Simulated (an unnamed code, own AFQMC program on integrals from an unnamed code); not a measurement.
# BSiCl (singlet): AFQMC on the coupled-cluster ladder, cc-pVDZ

How near does AFQMC come to the top of the ladder for BSiCl (singlet)?

Program: unnamed code, Gaussian basis, and an in-house AFQMC program on its integrals; all values are calculated. Level of theory: cc-pVDZ, frozen cores. These are calculated values, not measurements.

Plan: PBE (unrestricted); r2SCAN (unrestricted); PBE0 (unrestricted); B3LYP (unrestricted); wB97M-V (unrestricted); B2PLYP (unrestricted); CCSD(T) on RHF; CCSDT(Q) on RHF; CCSD(T) on RHF; MP2 on RHF; Phaseless AFQMC, CISD trial on RHF; Phaseless AFQMC, single-determinant trial on RHF; Free-projection AFQMC, CISD trial on RHF; UHF; CCSD(T) on UHF; CCSDT(Q) on UHF; Phaseless AFQMC, CISD trial on UHF; Phaseless AFQMC, single-determinant trial on UHF; Free-projection AFQMC, CISD trial on UHF; Phaseless AFQMC, single-determinant trial on UHF.

4 further runs of the same task are left out: 4 that didn't finish.

## Step 1: The geometry

The geometry is a PBE0/def2-TZVP stationary point (not a proven minimum).

3 atoms, charge 0, spin multiplicity 1.

Atoms are counted from 1 here; the program's logs count them from 0.

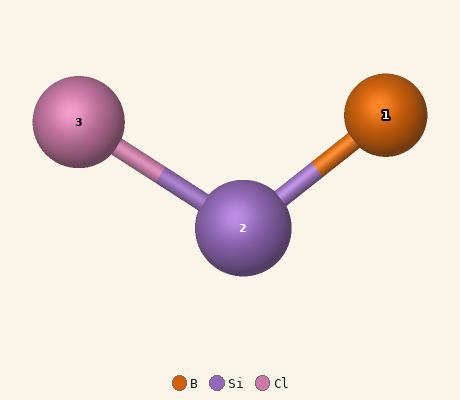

The structure; boron orange, silicon purple, chlorine pink; atoms are numbered from 1 in the order of the file.

## Step 2: PBE (unrestricted)

in.yaml reads:

```yaml
crystal:
  periodic: [false, false, false]
  atoms:
    - {symbol: B, position_ang: [0.000000, -0.926286, 1.954475]}
    - {symbol: Si, position_ang: [0.000000, 0.557870, 0.746812]}
    - {symbol: Cl, position_ang: [0.000000, -0.159478, -1.187612]}
basis:
  gaussian: {orbitals: cc-pVDZ}
magnetization: {spin_polarized: true, initial_magnetization: 0}
hamiltonian: {xc: {name: PBE}}
output: {orbitals: {seedname: orbitals}}
```

Run with:

```bash
$ dft run in.yaml --threads 1 --pin off --events-out ev --progress --plain --max-ram 1843MiB
```

What it wrote, shortened:

```text
Functional definition: PBE
  name "PBE"
  cite "Perdew, Burke & Ernzerhof, Phys. Rev. Lett. 77, 3865 (1996) doi:10.1103/PhysRevLett.77.3865"
  parent pbe
[...]
512 factors; integrals over basis functions are off by at most 8.4e-4 eV
[...]
mean field -21062.25892337 eV, -774.0237389218 hartree, gradient 7.9e-6 eV, S^2 1.012608; 18 other end points of the search recorded, 0 dependent functions left out
reference -21062.25895125 eV, -774.0237399465 hartree; 18, 18 occupied and 32, 32 virtual orbitals, 512 factors
Total energy: -21062.25895125 eV, -774.0237399465 hartree
```

Wall time 15 s (1 thread of Intel Xeon 6975P-C (Granite Rapids), shared host).

From the report: ⟨S²⟩ of the determinant 1.013 (pure singlet: 0.00). The determinant is far from a pure spin state, so its energy mixes those of several spin states (harmless only where they are near-degenerate, as at dissociation).

## Step 3: r2SCAN (unrestricted)

in.yaml: that of step 2 with these lines changed.

```diff
@@ -9,3 +9,2 @@
 magnetization: {spin_polarized: true, initial_magnetization: 0}
-hamiltonian: {xc: {name: PBE}}
-output: {orbitals: {seedname: orbitals}}
+hamiltonian: {xc: {name: r2SCAN}}
```

The command is unchanged.

What it wrote, shortened:

```text
Functional definition: r2SCAN
  name "r2SCAN"
  cite "Furness, Kaplan, Ning, Perdew & Sun, J. Phys. Chem. Lett. 11, 8208 (2020) doi:10.1021/acs.jpclett.0c02405"
  cite "Furness, Kaplan, Ning, Perdew & Sun, J. Phys. Chem. Lett. 11, 9248 (2020) doi:10.1021/acs.jpclett.0c03077"
  parent r2scan
[...]
512 factors; integrals over basis functions are off by at most 8.4e-4 eV
[...]
mean field -21070.47221978 eV, -774.3255719979 hartree, gradient 1.6e-6 eV, S^2 1.054016; 13 other end points of the search recorded, 0 dependent functions left out
reference -21070.47222853 eV, -774.3255723196 hartree; 18, 18 occupied and 32, 32 virtual orbitals, 512 factors
Total energy: -21070.47222853 eV, -774.3255723196 hartree
```

Wall time 19 s (1 thread of Intel Xeon 6975P-C (Granite Rapids), shared host).

From the report: ⟨S²⟩ of the determinant 1.054 (pure singlet: 0.00). The determinant is far from a pure spin state, so its energy mixes those of several spin states (harmless only where they are near-degenerate, as at dissociation).

## Step 4: PBE0 (unrestricted)

in.yaml: that of step 3 with these lines changed.

```diff
@@ -9,2 +9,3 @@
 magnetization: {spin_polarized: true, initial_magnetization: 0}
-hamiltonian: {xc: {name: r2SCAN}}
+hamiltonian: {xc: {name: PBE0}}
+output: {orbitals: {seedname: orbitals}}
```

Launched as before.

What it wrote, shortened:

```text
Functional definition: PBE0
  name "PBE0"
  cite "Adamo & Barone, J. Chem. Phys. 110, 6158 (1999) doi:10.1063/1.478522"
  cite "Perdew, Burke & Ernzerhof, Phys. Rev. Lett. 77, 3865 (1996) doi:10.1103/PhysRevLett.77.3865"
  parent pbe
[...]
512 factors; integrals over basis functions are off by at most 8.4e-4 eV
[...]
mean field -21064.02451038 eV, -774.0886230477 hartree, gradient 1.5e-6 eV, S^2 1.033363; 11 other end points of the search recorded, 0 dependent functions left out
reference -21064.02453127 eV, -774.0886238156 hartree; 18, 18 occupied and 32, 32 virtual orbitals, 512 factors
Total energy: -21064.02453127 eV, -774.0886238156 hartree
```

Wall time 10 s (1 thread of Intel Xeon 6975P-C (Granite Rapids), shared host).

From the report: ⟨S²⟩ of the determinant 1.033 (pure singlet: 0.00). The determinant is far from a pure spin state, so its energy mixes those of several spin states (harmless only where they are near-degenerate, as at dissociation).

## Step 5: B3LYP (unrestricted)

in.yaml: that of step 4 with these lines changed.

```diff
@@ -9,3 +9,2 @@
 magnetization: {spin_polarized: true, initial_magnetization: 0}
-hamiltonian: {xc: {name: PBE0}}
-output: {orbitals: {seedname: orbitals}}
+hamiltonian: {xc: {name: B3LYP}}
```

The command is unchanged.

What it wrote, shortened:

```text
Functional definition: B3LYP
  name "B3LYP"
  cite "Stephens, Devlin, Chabalowski & Frisch, J. Phys. Chem. 98, 11623 (1994) doi:10.1021/j100096a001"
  cite "Becke, Phys. Rev. A 38, 3098 (1988) doi:10.1103/PhysRevA.38.3098"
  cite "Lee, Yang & Parr, Phys. Rev. B 37, 785 (1988) doi:10.1103/PhysRevB.37.785"
  cite "Vosko, Wilk & Nusair, Can. J. Phys. 58, 1200 (1980) doi:10.1139/p80-159"
[...]
512 factors; integrals over basis functions are off by at most 8.4e-4 eV
[...]
mean field -21073.35325544 eV, -774.4314481056 hartree, gradient 1.6e-6 eV, S^2 1.019201; 12 other end points of the search recorded, 0 dependent functions left out
reference -21073.35345324 eV, -774.4314553747 hartree; 18, 18 occupied and 32, 32 virtual orbitals, 512 factors
Total energy: -21073.35345324 eV, -774.4314553747 hartree
```

Wall time 12 s (1 thread of Intel Xeon 6975P-C (Granite Rapids), shared host).

From the report: ⟨S²⟩ of the determinant 1.019 (pure singlet: 0.00). The determinant is far from a pure spin state, so its energy mixes those of several spin states (harmless only where they are near-degenerate, as at dissociation).

## Step 6: wB97M-V (unrestricted)

in.yaml: that of step 5 with these lines changed.

```diff
@@ -9,2 +9,3 @@
 magnetization: {spin_polarized: true, initial_magnetization: 0}
-hamiltonian: {xc: {name: B3LYP}}
+hamiltonian: {xc: {name: wB97M-V}}
+output: {orbitals: {seedname: orbitals}}
```

Launched as before.

What it wrote, shortened:

```text
Functional definition: wB97M-V
  name "wB97M-V"
  cite "Mardirossian & Head-Gordon, J. Chem. Phys. 144, 214110 (2016) doi:10.1063/1.4952647"
  cite "Becke, J. Chem. Phys. 107, 8554 (1997) doi:10.1063/1.475007"
  cite "Vydrov & Van Voorhis, J. Chem. Phys. 133, 244103 (2010) doi:10.1063/1.3521275"
  # Of w^i u^j: cxij and so on, Table III.
[...]
  gx(w, u) = 1 - cx + cx01*u + cx10*w
[...]
512 factors; integrals over basis functions are off by at most 8.4e-4 eV
148 factors; integrals over basis functions are off by at most 1.3e-5 eV
[...]
mean field -21070.85685096 eV, -774.3397069331 hartree, gradient 2.9e-6 eV, S^2 1.011744; 13 other end points of the search recorded, 0 dependent functions left out
reference -21070.85688121 eV, -774.3397080447 hartree; 18, 18 occupied and 32, 32 virtual orbitals, 512 factors
Total energy: -21070.85688121 eV, -774.3397080447 hartree
```

Wall time 39 s (1 thread of Intel Xeon 6975P-C (Granite Rapids), shared host).

From the report: ⟨S²⟩ of the determinant 1.012 (pure singlet: 0.00). The determinant is far from a pure spin state, so its energy mixes those of several spin states (harmless only where they are near-degenerate, as at dissociation).

## Step 7: B2PLYP (unrestricted)

in.yaml: that of step 6 with these lines changed.

```diff
@@ -9,3 +9,3 @@
 magnetization: {spin_polarized: true, initial_magnetization: 0}
-hamiltonian: {xc: {name: wB97M-V}}
-output: {orbitals: {seedname: orbitals}}
+hamiltonian: {xc: {name: B2PLYP}}
+correlation: {electrons: outside_noble_gas}
```

Same command.

What it wrote, shortened:

```text
Functional definition: B2PLYP
  name "B2PLYP"
  cite "Grimme, J. Chem. Phys. 124, 034108 (2006) doi:10.1063/1.2148954"
  cite "Becke, Phys. Rev. A 38, 3098 (1988) doi:10.1103/PhysRevA.38.3098"
  cite "Lee, Yang & Parr, Phys. Rev. B 37, 785 (1988) doi:10.1103/PhysRevB.37.785"
[...]
512 factors; integrals over basis functions are off by at most 8.4e-4 eV
[...]
mean field -21061.81790232 eV, -774.0075316975 hartree, gradient 8.5e-8 eV, S^2 1.127897; 13 other end points of the search recorded, 0 dependent functions left out
11 core orbitals not correlated: weight in the atoms' cores, before any rotation towards them, 1.000 or more for the frozen orbitals, at most 0.000 for the correlated occupied ones
reference -21061.81802733 eV, -774.0075362913 hartree; 7, 7 occupied and 32, 32 virtual orbitals, 512 factors
second order -8.46196335 eV of doubles, -0.00000000 eV of singles
Total energy: -21064.10275743 eV, -774.0914985740 hartree
```

It took 14 s on 1 thread of Intel Xeon 6975P-C (Granite Rapids), shared host.

From the report: ⟨S²⟩ of the determinant 1.128 (pure singlet: 0.00). The determinant is far from a pure spin state, so its energy mixes those of several spin states (harmless only where they are near-degenerate, as at dissociation).

## Step 8: CCSD(T) on RHF

in.yaml: that of step 7 with these lines changed.

```diff
@@ -8,4 +8,3 @@
   gaussian: {orbitals: cc-pVDZ}
-magnetization: {spin_polarized: true, initial_magnetization: 0}
-hamiltonian: {xc: {name: B2PLYP}}
-correlation: {electrons: outside_noble_gas}
+magnetization: {spin_polarized: false}
+correlation: {method: ccsd_t, electrons: outside_noble_gas, hamiltonian_folder: ham}
```

Same command.

What it wrote, shortened:

```text
Functional definition: HF
  name "HF"
  cite "Fock, Z. Phys. 61, 126 (1930) doi:10.1007/BF01340294"
  parent pbe
[...]
512 factors; integrals over basis functions are off by at most 8.4e-4 eV
[...]
mean field -21033.04398393 eV, -772.9501097002 hartree, gradient 3.6e-6 eV, S^2 0.000000; 8 other end points of the search recorded, 0 dependent functions left out; unrestricted orbitals would lower it
[...]
11 core orbitals not correlated: weight in the atoms' cores, before any rotation towards them, 1.000 or more for the frozen orbitals, at most 0.000 for the correlated occupied ones
reference -21032.50007531 eV, -772.9301214271 hartree; 7, 7 occupied and 32, 32 virtual orbitals, 512 factors
second order -8.14260791 eV of doubles, -0.00000000 eV of singles
cycle   1  -9.25573453 eV  change    3.5e-6 eV  update   3.1e-6
perturbative correction -0.51779978 eV, -0.0190287911 hartree
Total energy: -21042.27360963 eV, -773.2892921884 hartree
```

It took 3.2 s on 1 thread of Intel Xeon 6975P-C (Granite Rapids), shared host.

From the report: correlation -9.7735 eV; T1 0.037; largest double amplitude 0.20.

This run also writes the integrals to the folder ham.

## Step 9: CCSDT(Q) on RHF

in.yaml: that of step 8 with these lines changed.

```diff
@@ -9,2 +9,2 @@
 magnetization: {spin_polarized: false}
-correlation: {method: ccsd_t, electrons: outside_noble_gas, hamiltonian_folder: ham}
+correlation: {method: ccsdt_q, electrons: outside_noble_gas}
```

Launched as before.

What it wrote, shortened:

```text
Functional definition: HF
  name "HF"
  cite "Fock, Z. Phys. 61, 126 (1930) doi:10.1007/BF01340294"
  parent pbe
[...]
959 factors; integrals over basis functions are off by at most 1.8e-7 eV
[...]
mean field -21033.04405726 eV, -772.9501123948 hartree, gradient 3.6e-6 eV, S^2 0.000000; 8 other end points of the search recorded, 0 dependent functions left out; unrestricted orbitals would lower it
[...]
reference -21032.50017320 eV, -772.9301250245 hartree; 7, 7 occupied and 32, 32 virtual orbitals, 959 factors
second order -8.14263637 eV of doubles, -0.00000000 eV of singles
cycle   1  -8.66206070 eV  change   -5.2e-1 eV  update   1.5e-1
[...]
cycle  33  -9.80914234 eV  change   -8.7e-7 eV  update   1.4e-6
perturbative correction -0.07226427 eV, -0.0026556628 hartree
Total energy: -21042.38157980 eV, -773.2932600192 hartree
```

Run time: 16 s. Hardware: 1 thread of Intel Xeon 6975P-C (Granite Rapids), shared host; peak memory 0.26 GiB.

From the report: correlation -9.8814 eV; T1 0.040; largest double amplitude 0.24.

## Step 10: CCSD(T) on RHF

in.yaml: that of step 9 with these lines changed.

```diff
@@ -7,4 +7,4 @@
 basis:
-  gaussian: {orbitals: cc-pVDZ}
+  gaussian: {orbitals: def2-TZVPP}
 magnetization: {spin_polarized: false}
-correlation: {method: ccsdt_q, electrons: outside_noble_gas}
+correlation: {method: ccsd_t, electrons: outside_noble_gas}
```

Same command.

What it wrote, shortened:

```text
Functional definition: HF
  name "HF"
  cite "Fock, Z. Phys. 61, 126 (1930) doi:10.1007/BF01340294"
  parent pbe
[...]
696 factors; integrals over basis functions are off by at most 7.9e-4 eV
[...]
mean field -21033.67009654 eV, -772.9731189143 hartree, gradient 1.5e-6 eV, S^2 0.000000; 8 other end points of the search recorded, 0 dependent functions left out; unrestricted orbitals would lower it
[...]
11 core orbitals not correlated: weight in the atoms' cores, before any rotation towards them, 1.000 or more for the frozen orbitals, at most 0.000 for the correlated occupied ones
reference -21033.06067254 eV, -772.9507229953 hartree; 7, 7 occupied and 97, 97 virtual orbitals, 696 factors
second order -10.43731936 eV of doubles, -0.00000000 eV of singles
cycle   1  -11.52424337 eV  change    1.3e-6 eV  update   3.7e-6
perturbative correction -0.79290748 eV, -0.0291388124 hartree
Total energy: -21045.37782339 eV, -773.4033699403 hartree
```

It took 22 s on 1 thread of Intel Xeon 6975P-C (Granite Rapids), shared host; peak memory 0.44 GiB.

From the report: correlation -12.3172 eV; T1 0.037; largest double amplitude 0.18.

## Step 11: MP2 on RHF

in.yaml: that of step 10 with these lines changed.

```diff
@@ -7,4 +7,4 @@
 basis:
-  gaussian: {orbitals: def2-TZVPP}
+  gaussian: {orbitals: "def2-QZVPP.json"}
 magnetization: {spin_polarized: false}
-correlation: {method: ccsd_t, electrons: outside_noble_gas}
+correlation: {method: mp2, electrons: outside_noble_gas}
```

Launched as before.

What it wrote, shortened:

```text
Functional definition: HF
  name "HF"
  cite "Fock, Z. Phys. 61, 126 (1930) doi:10.1007/BF01340294"
  parent pbe
[...]
1177 factors; integrals over basis functions are off by at most 1.1e-3 eV
[...]
mean field -21034.26037136 eV, -772.9948111137 hartree, gradient 1.2e-6 eV, S^2 0.000000; 6 other end points of the search recorded, 0 dependent functions left out; unrestricted orbitals would lower it
[...]
unrestricted determinant -21035.65708830 eV, -773.0461395146 hartree, S^2 1.3158
11 core orbitals not correlated: weight in the atoms' cores, before any rotation towards them, 1.000 or more for the frozen orbitals, at most 0.000 for the correlated occupied ones
reference -21034.26037136 eV, -772.9948111137 hartree; 7, 7 occupied and 179, 179 virtual orbitals, 1177 factors
second order -10.16800032 eV of doubles, -0.00000000 eV of singles
Total energy: -21044.42837168 eV, -773.3684782332 hartree
```

It took 23 s on 1 thread of Intel Xeon 6975P-C (Granite Rapids), shared host; peak memory 0.44 GiB.

## Step 12: Phaseless AFQMC, CISD trial on RHF

It reads the integrals that the CCSD(T) run on this determinant wrote.

Run with:

```bash
$ afqmc ham --method phaseless --trial cisd --walkers 60 --populations 1 --least-time 40 --time-step 0.005 --steps-per-block 50 --equilibration-blocks 28 --max-blocks 300 --target-error 0.00045 --factor-cut 1e-05 --seed 7376 --release-times 0.24,0.51,0.99,1.62,2.4 --release-step 0.03 --release-every 4 --taylor-order 6
```

What it wrote:

```text
orbitals 39  electrons 7 7  factors 295 of 512
reference energy -772.93012143 Eh
CCSD correlation -0.34014142 Eh in 18 cycles, weight of the determinant in the CISD state 0.7482
energy of the start -773.270263 Eh
 block  time / (1/Eh)  mean weight  energy / Eh
     1     0.250  0.9995  -773.261563
     2     0.500  0.9997  -773.266107
     3     0.750  1.0020  -773.265842
     4     1.000  1.0011  -773.268562
     5     1.250  0.9992  -773.268188
     6     1.500  0.9982  -773.278833
     7     1.750  1.0018  -773.280213
     8     2.000  0.9997  -773.280935
     9     2.250  1.0000  -773.282800
    10     2.500  1.0029  -773.284571
    17     4.250  1.0012  -773.278128
    25     6.250  1.0015  -773.291697
    33     8.250  1.0005  -773.281686
    41    10.250  1.0013  -773.296062
    49    12.250  1.0005  -773.306280
    57    14.250  0.9990  -773.284773
    65    16.250  1.0004  -773.288386
    73    18.250  1.0010  -773.295836
    81    20.250  0.9982  -773.300387
    89    22.250  0.9977  -773.276850
    97    24.250  0.9985  -773.282617
   105    26.250  0.9999  -773.298618
   113    28.250  0.9983  -773.295444
   121    30.250  1.0025  -773.274623
   129    32.250  0.9996  -773.283648
   137    34.250  1.0000  -773.289895
   145    36.250  0.9998  -773.287190
   153    38.250  1.0019  -773.286833
   161    40.250  1.0008  -773.281566
   169    42.250  1.0011  -773.293780
   177    44.250  0.9993  -773.291598
   185    46.250  1.0059  -773.293025
   193    48.250  0.9962  -773.286896
   201    50.250  1.0012  -773.295930
   209    52.250  0.9991  -773.280569
   217    54.250  0.9931  -773.301799
   225    56.250  0.9971  -773.263626
   233    58.250  0.9996  -773.293362
   241    60.250  1.0008  -773.291380
   249    62.250  0.9983  -773.282573
   257    64.250  0.9985  -773.290301
   265    66.250  0.9994  -773.284672
   273    68.250  0.9993  -773.309181
   281    70.250  0.9994  -773.290923
   289    72.250  0.9974  -773.269729
   297    74.250  1.0000  -773.296085
   305    76.250  1.0001  -773.306047
   313    78.250  1.0002  -773.298214
   321    80.250  1.0011  -773.283627
blocks merged  error / Eh  count
     1  0.000629  300
     2  0.000780  150
     4  0.000955  75
     8  0.001025  37
    16  0.001202  18
    32  0.000983  9
released: time / (1/Eh)  energy / Eh  error  mean overlap
  0.24  -773.290830  0.001359  1.0003
  0.51  -773.291417  0.001439  0.9950
  0.99  -773.290946  0.001843  0.9905
  1.62  -773.289509  0.001865  0.9904
  2.40  -773.292546  0.002613  0.9700
energy -773.289856 +/- 0.001202 Eh
```

Hardware: 1 thread of Intel Xeon 6975P-C (Granite Rapids), shared host.

Energy -21042.2889 ± 0.0327 eV. Caveats: constraint bias not in the error; error above the target.

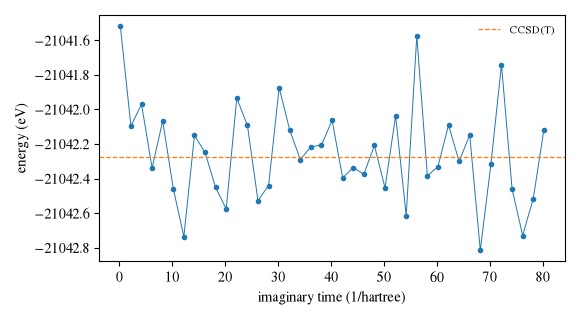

Block energies along the walk.

## Step 13: Phaseless AFQMC, single-determinant trial on RHF

It reads the integrals that the CCSD(T) run on this determinant wrote.

Run with:

```bash
$ afqmc ham --method phaseless --trial hf --walkers 120 --populations 1 --least-time 40 --time-step 0.005 --steps-per-block 20 --equilibration-blocks 112 --max-blocks 600 --target-error 0.00135 --factor-cut 1e-05 --seed 5485 --taylor-order 6
```

What it wrote:

```text
orbitals 39  electrons 7 7  factors 295 of 512
reference energy -772.93012143 Eh
CCSD correlation -0.34014142 Eh in 18 cycles, weight of the determinant in the CISD state 0.7482
energy of the start -772.930121 Eh
 block  time / (1/Eh)  mean weight  energy / Eh
     1     0.100  1.0013  -772.984115
     2     0.200  1.0003  -773.023434
     3     0.300  1.0015  -773.057452
     4     0.400  1.0007  -773.088145
     5     0.500  1.0030  -773.106616
     6     0.600  1.0027  -773.131159
     7     0.700  1.0022  -773.163448
     8     0.800  1.0006  -773.170819
     9     0.900  1.0018  -773.193996
    10     1.000  1.0015  -773.217737
    18     1.800  0.9991  -773.240416
    35     3.500  1.0002  -773.254807
    52     5.200  0.9999  -773.277782
    69     6.900  0.9985  -773.266589
    86     8.600  1.0006  -773.300054
   103    10.300  1.0009  -773.284766
   120    12.000  1.0004  -773.262413
   137    13.700  0.9998  -773.263428
   154    15.400  0.9980  -773.358206
   171    17.100  0.9988  -773.292192
   188    18.800  0.9980  -773.282826
   205    20.500  0.9994  -773.280076
   222    22.200  1.0003  -773.304384
   239    23.900  0.9995  -773.243287
   256    25.600  1.0007  -773.272424
   273    27.300  1.0005  -773.315274
   290    29.000  1.0014  -773.250364
   307    30.700  0.9995  -773.266905
   324    32.400  0.9991  -773.257684
   341    34.100  1.0001  -773.269601
   358    35.800  0.9988  -773.269510
   375    37.500  1.0011  -773.325564
   392    39.200  1.0024  -773.277394
   409    40.900  0.9972  -773.291134
   426    42.600  1.0013  -773.289492
   443    44.300  0.9974  -773.306546
   460    46.000  0.9988  -773.269577
   477    47.700  0.9994  -773.331489
   494    49.400  0.9971  -773.286481
   511    51.100  1.0000  -773.336291
   528    52.800  1.0003  -773.294467
   545    54.500  0.9996  -773.305523
   562    56.200  1.0014  -773.269014
   579    57.900  0.9996  -773.319655
   596    59.600  0.9999  -773.274845
   613    61.300  0.9992  -773.283611
   630    63.000  0.9980  -773.286975
   647    64.700  1.0011  -773.271701
   664    66.400  0.9985  -773.240313
   681    68.100  0.9994  -773.266636
   698    69.800  1.0003  -773.240638
blocks merged  error / Eh  count
     1  0.001248  600
     2  0.001660  300
     4  0.002225  150
     8  0.002828  75
    16  0.003609  37
    32  0.004617  18
    64  0.005338  9
energy -773.286578 +/- 0.004617 Eh
```

Energy -21042.1997 ± 0.1256 eV. The run doesn't count as converged. Caveats: constraint bias not in the error; error not settled; error above the target.

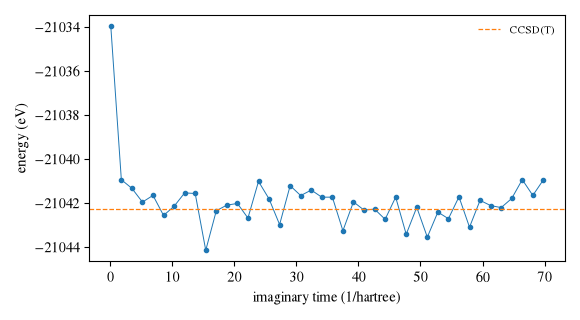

Block energies along the walk.

(Part 1 of 2 ends here.)
